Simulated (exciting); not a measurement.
# The O K absorption edge of WOF₄ from the Bethe–Salpeter equation

WOF₄ (space group I4, No. 79), a = 6.526 Å and c = 3.945 Å. The all-electron program exciting solved the Bethe–Salpeter equation for the O K edge on LDA bands, with 35 empty bands on 3 × 3 × 3 k-points and a Lorentzian half width of 0.45 eV. The legend names which part of the interaction between the excited electron and the core hole is kept.

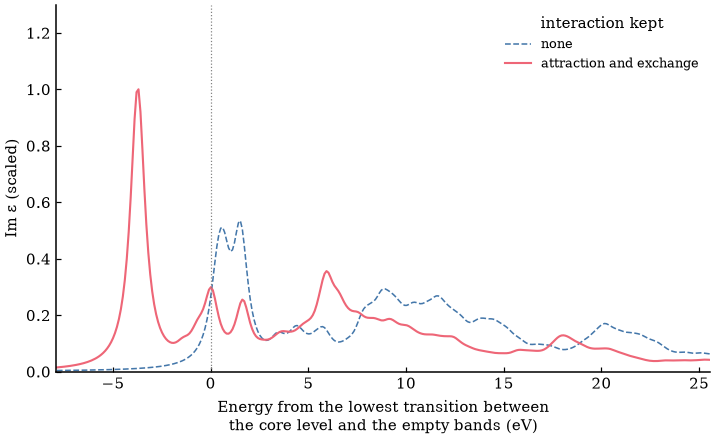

In the range drawn the curve without any interaction is highest at 0.6 and 1.5 eV, the one with the full interaction at −3.7 eV. Of the absorption drawn, the part below 3 eV rises from 27 to 45 %: the attraction between the electron and the hole moves weight down. The maximum at −3.7 eV lies under the onset: there the electron is bound to the core hole. On 27 k-points such energies aren't converged. Fine structure above the first lines is partly a ripple of the mesh. The structure is taken as given: this run doesn't tell whether it is the form that the compound takes at room conditions.

Values given without a source come from calculations.

What the underlying runs cost (exciting, LDA, LAPW, WOF4, 6 atoms), on shared hosts:

| run | k-mesh | empty bands | hardware | wall time |
| --- | --- | --- | --- | --- |
| SCF | 4×4×3 | – | 4 MPI ranks of Arm Neoverse V1 | 13 min |
| core-level BSE | 3×3×3 | 35 | 4 MPI ranks of Arm Neoverse V1 | 24 min |
| independent-particle core spectrum, from stored matrix elements | 3×3×3 | 35 | 4 threads of Arm Neoverse V1 | 3 s |

Each time is that of one step. Some steps read the files of earlier runs, which need not all be listed here.
